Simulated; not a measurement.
## Run report: CsO, single-point calculation

System: CsO (4 atoms in the cell).
Method: DFT r2SCAN, scalar-relativistic, plane waves, PAW, no spin polarisation.

The structure derives from an entry of the Crystallography Open Database. It belongs to a series of runs on one base structure; here: atom 1 (Cs) moved by (-0.225, +0.000) A along x and z. Figures and captions count atoms from 1; the log counts them from 0 in places.

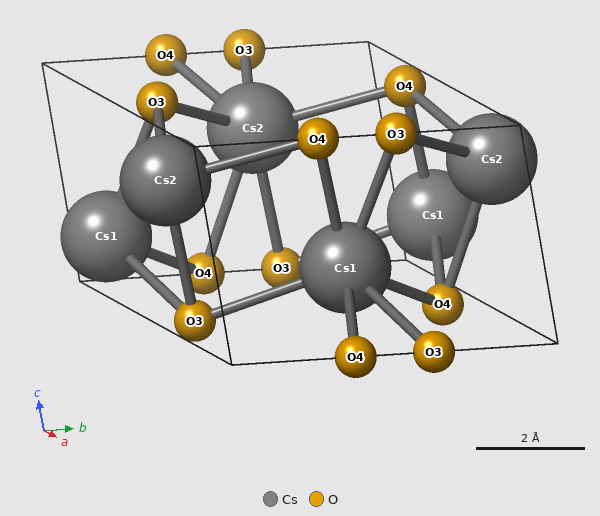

*The structure (ball-and-stick view of the cell 2 times as large as that of the calculation, set on its symmetry axes, seen slightly off an axis; atoms are numbered from 1 in the order of the input). An atom can appear more than once, as a periodic image.*

Input file
```yaml
crystal:
  lattice:
    - [-2.161, 3.215, 3.7585]
    - [2.161, -3.215, 3.7585]
    - [2.161, 3.215, -3.7585]
  atoms:
    - { symbol: Cs, position: [0.25, 0.1979407682, -0.0520592318] }
    - { symbol: Cs, position: [0.75, 0.75, 0.0] }
    - { symbol: O, position: [0.62, 0.0, 0.62] }
    - { symbol: O, position: [0.38, 0.0, 0.38] }
basis:
  ecutwfc: 500
kpoints:
  mp_grid: { grid: [8, 8, 8] }
hamiltonian:
  xc: r2scan
scf:
  occupations: { method: gaussian, width: 0.05 }
output:
  forces: true
  stress: true
  eigenvalues: true
  write_density: true
  write_potential: true
  elf: true
  volumetric_format: npy
```

Hardware: 1 thread of Arm Neoverse V1, 24 GiB of memory available, shared host.

Command:
```bash
dft run input.yaml --threads 1 --pin off --max-ram 2560MiB --backend cpu --events-out ev --progress --plain --runs-dir out
```

Log
```
Engine: dft, aarch64-unknown-linux-gnu
Pseudopotentials: kind: paw
Pseudopotential: Cs, paw, valence charge 9, recommended cutoff 500 eV (meta_gga), Cs.paw
Pseudopotential: O, paw, valence charge 6, recommended cutoff 500 eV (meta_gga), O.paw
Functional definition: r2SCAN
  parameter k0 = 0.174
  parameter k1 = 0.065
  parameter a1 = 4.9479
  exchange = r2scan_x(k0 = k0, k1 = k1, a1 = a1)
  correlation = r2scan_c
Crystal: 4 atoms, lattice volume = 104.450 Å³
Basis set: ecut = 500 eV, 2629 PW (Γ), exchange–correlation on 160×160×160 points (64 copies of the dense FFT grid, shifted against one another)
Bands: 19, of which v1, the nominal top of the filled ones, is band 15 counted from 1 (14 counted from 0)
Symmetry: 2 space group operations
Space group: Cm (ITA 8), of the structure as read, at distance tolerance 4.7e-5 Å
k-points: 150 of 512 (time reversal used)
Non-local potential: Cs, projectors of the file, l = 0: 3, l = 1: 2, l = 2: 2, l = 3: 2
Non-local potential: O, projectors of the file, l = 0: 2, l = 1: 2, l = 2: 1
PAW form: soft (Blöchl's): semilocal exchange-correlation on the pseudo side does not see the compensation charge
PAW frozen core: Cs, regenerated for the run's functional (the file was generated under x = pbe(κ = 0.804, μ = 0.2195149727645171), c = pbe(β = 0.06672455060314922))
PAW frozen core: O, regenerated for the run's functional (the file was generated under x = pbe(κ = 0.804, μ = 0.2195149727645171), c = pbe(β = 0.06672455060314922))
PAW one-centre angular grid: Cs, 302 points (default); XC on 160 Gauss nodes
PAW one-centre angular grid: O, 302 points (default); XC on 160 Gauss nodes
Initial density: superposition of atomic densities (neutral atoms: chi_scale 0, normalization atom), corrected by the library's trained network
Initial wavefunctions: pseudopotential atomic-orbital guess
Functional: x = r2scan, c = r2scan; τ floored in thin density (d = 2e-4 eV/Å³)
SCF iter   1: F=—  HF=-12508.237321 eV  |F-HF|=—  |Δ(HF+E_count)|=         —  Δρ=5.53e-3  dr2=3.27e-2  dr2_τ=1.05e-1  ethr=1.77e-3  ⟨swp⟩=6.4  Hψ=16849  notcnv=0
preconditioner: auto → none  [insulator: Δε(μ)=2.405 eV  Ē_g=10.956 eV  σ=0.050 eV  W_gap=1.00  n_scr=16 (ndim 8)  ℏωp=17.8 eV  f_vac=0.085  D(μ)=0.00/eV (n_scr^D=0)  ε∞_Penn≈3.6]
SCF iter   2: F=—  HF=-12508.318213 eV  |F-HF|=—  |Δ(HF+E_count)|=   8.09e-2  Δρ=3.73e-3  dr2=7.49e-3  dr2_τ=1.49e-3  ethr=1.09e-4  ⟨swp⟩=2.5  Hψ=6963  notcnv=0
SCF iter   3: F=—  HF=-12508.317351 eV  |F-HF|=—  |Δ(HF+E_count)|=   8.62e-4  Δρ=1.49e-3  dr2=1.65e-3  dr2_τ=2.23e-4  ethr=2.50e-5  ⟨swp⟩=2.0  Hψ=5320  notcnv=0
SCF iter   4: F=—  HF=-12508.317349 eV  |F-HF|=—  |Δ(HF+E_count)|=   1.47e-6  Δρ=6.49e-4  dr2=2.62e-4  dr2_τ=2.02e-5  ethr=5.50e-6  ⟨swp⟩=2.0  Hψ=3577  notcnv=0
SCF iter   5: F=—  HF=-12508.317371 eV  |F-HF|=—  |Δ(HF+E_count)|=   2.18e-5  Δρ=1.41e-4  dr2=8.78e-6  dr2_τ=1.21e-6  ethr=8.72e-7  ⟨swp⟩=2.9  Hψ=5209  notcnv=0
SCF iter   6: F=—  HF=-12508.317375 eV  |F-HF|=—  |Δ(HF+E_count)|=   3.61e-6  Δρ=2.21e-5  dr2=1.78e-7  dr2_τ=3.45e-8  ethr=2.93e-8  ⟨swp⟩=2.7  Hψ=5162  notcnv=0
SCF iter   7: F=-12508.317375 eV  HF=-12508.317375 eV  |F-HF|=1.34e-8  |Δ(HF+E_count)|=   1.75e-7  Δρ=4.45e-6  dr2=2.11e-8  dr2_τ=1.28e-9  ethr=3.33e-10  ⟨swp⟩=9.0  Hψ=20683  notcnv=0
SCF 1 converged in 7 iterations: F = -12508.317375 eV  dr2 = 2.11e-8
  greatest PAW one-centre occupation: 0.913 electrons in one spin orbital (limit 2), on the Cs atom at site 0 (counted from 0), in its partial waves of l = 0
SCF converged after 7 iterations
Free energy (F): -12508.317375 eV
Harris-Foulkes:  -12508.317375 eV  (|F-HF|=1.34e-8)
Internal energy: -12508.317375 eV  (E = F + TS)
E sigma→0 (E₀):  -12508.317375 eV
Fermi energy:    7.540688 eV
--- Per-component energies (eV) ---
  E_band       = -100.894787
  E_kinetic    = 635.597647
  E_local      = -1401.574894  (includes V_loc(G=0)·N_el)
  E_nonlocal   = 153.899326
  E_hartree    = 542.070242
  E_xc         = -473.482178
  E_vxc        = -489.613594  (∫ρ·V_xc dr)
  E_paw        = -10504.539078  (= ΣΔE_a)
  E_vpaw       = -110.673639  (= ΣTr[D̂ρ^β])
  E_aug_tail   = 0.001927  (compensation charges beyond the density's cutoff)
  E_vtau       = 27.332242  (kinetic-family band-sum trace: ∫τ·v_τ [+ j·A + Jᵃ·Aᵃ] dr)
  E_ewald      = -1460.326243
  E_core_change = 0.035877  (= ΣΔE_core)
  E_smearing   = -0.000000  (= −TS)
  E_closure    = -0.000000  (closes the sum)
  Σ components = -12508.317375   (vs F -12508.317375, Δ=0.00e0)
--- Forces (eV/Å), atoms counted from 1 ---
  atom   1  Cs     0.43718326     0.00000000     0.00401713
  atom   2  Cs    -0.06975211     0.00000000    -0.14138362
  atom   3  O     -0.18370778    -0.83325895     0.06868272
  atom   4  O     -0.18370778     0.83325895     0.06868272
  max |Σ_I F_I| component: 1.56e-5 eV/Å
--- Stress (GPa, compression-positive) ---
        0.118446       0.000000      -0.930597
        0.000000      -1.325307       0.000000
       -0.930597       0.000000       0.436086
  P = ⅓ Tr σ = -0.2569 GPa (-2.569 kbar)
--- Band table (eV; the first three rows and the last of 150) ---
  k-point 0: bands = ["-16.3296", "-15.6277", "-14.1762", "-8.9469", "-3.2016", "-2.9507", "-2.2885", "-2.0888", "-1.9353", "-1.6536", "1.4467", "2.6563", "2.9405", "5.7617", "6.4213", "8.8787", "8.9768", "9.9792", "11.1421"]
  k-point 1: bands = ["-16.2808", "-15.6421", "-14.2130", "-8.9451", "-3.1104", "-3.0057", "-2.3806", "-2.1466", "-1.8890", "-1.7758", "1.4549", "2.7117", "2.9978", "5.7587", "6.3400", "8.8914", "9.5647", "10.1971", "11.3624"]
  k-point 2: bands = ["-16.1528", "-15.6774", "-14.3109", "-8.9407", "-3.1447", "-3.0380", "-2.5368", "-2.3050", "-1.8887", "-1.7556", "1.4792", "2.8346", "3.1181", "5.7566", "6.1110", "9.2441", "10.2258", "10.8215", "11.0236"]
  k-point 149: bands = ["-15.9210", "-15.8945", "-14.4005", "-9.0638", "-3.1594", "-3.0090", "-2.6878", "-1.7448", "-1.5368", "-1.4758", "1.5419", "2.6377", "3.0913", "5.7447", "6.0140", "8.9806", "10.3297", "10.8638", "11.1513"]
```

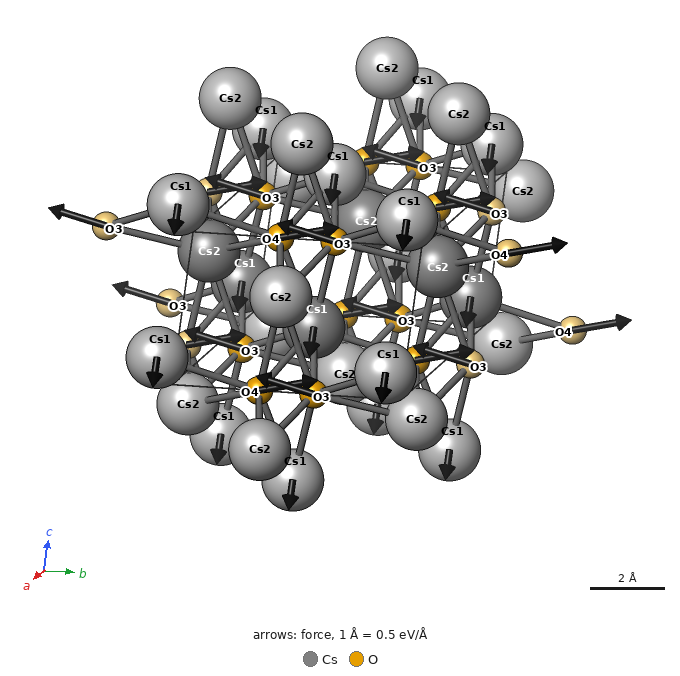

*Forces on the atoms as black arrows (ball-and-stick view of the cell 2 times as large as that of the calculation, set on its symmetry axes, seen slightly off an axis; neighbours outside the cell are drawn fainter; atoms are numbered from 1 in the order of the input).*

The largest act on O3, O4 (0.86 eV/Å); Cs1 (0.44 eV/Å). The geometry is not a stationary point of this energy.

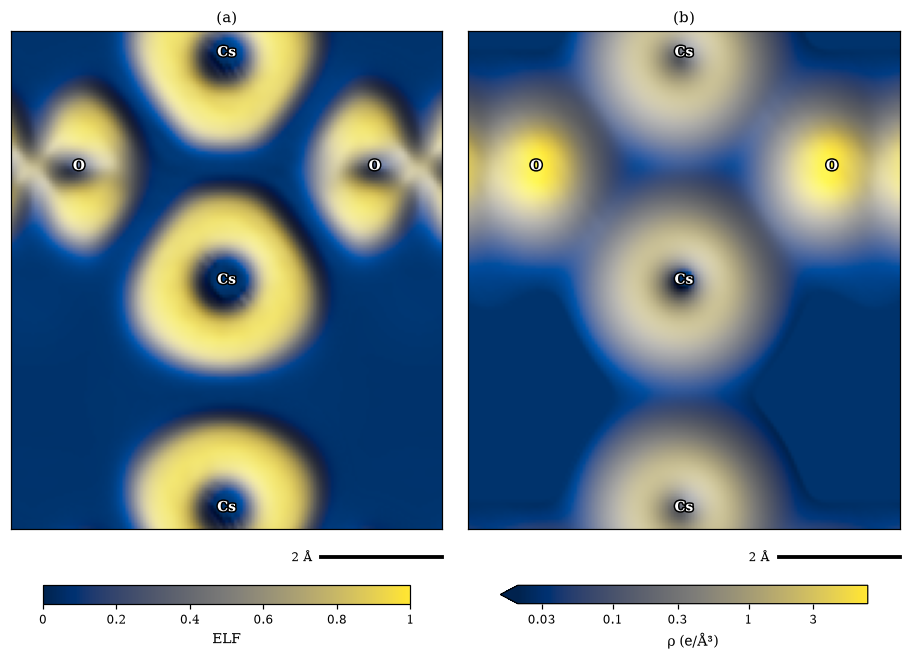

*(a) electron localisation function; (b) valence charge density (pseudo) on the (101̄) plane of the conventional cell.*

The section cuts through Cs and O sites. Away from the nuclei the density in this plane falls to 0.004 e/Å³ at its lowest. The strong features right at Cs lie inside the PAW spheres (semicore, d or f shells) and say nothing about bonding. The fields are those of the smooth PAW valence density.

Summary

| quantity | value |
| --- | --- |
| outcome | converged |
| space group (tolerance 0.01 Å) | Cm (8) |
| electrons treated | 30 |
| free energy | −12508.3174 eV |
| Fermi energy | 7.541 eV |
| gap on the k-point mesh | 2.24 eV |
| pressure | −0.26 GPa |
| largest force (length of the vector) | 0.856 eV/Å |
| wall time | 92 s |
| peak memory | 0.73 GiB |
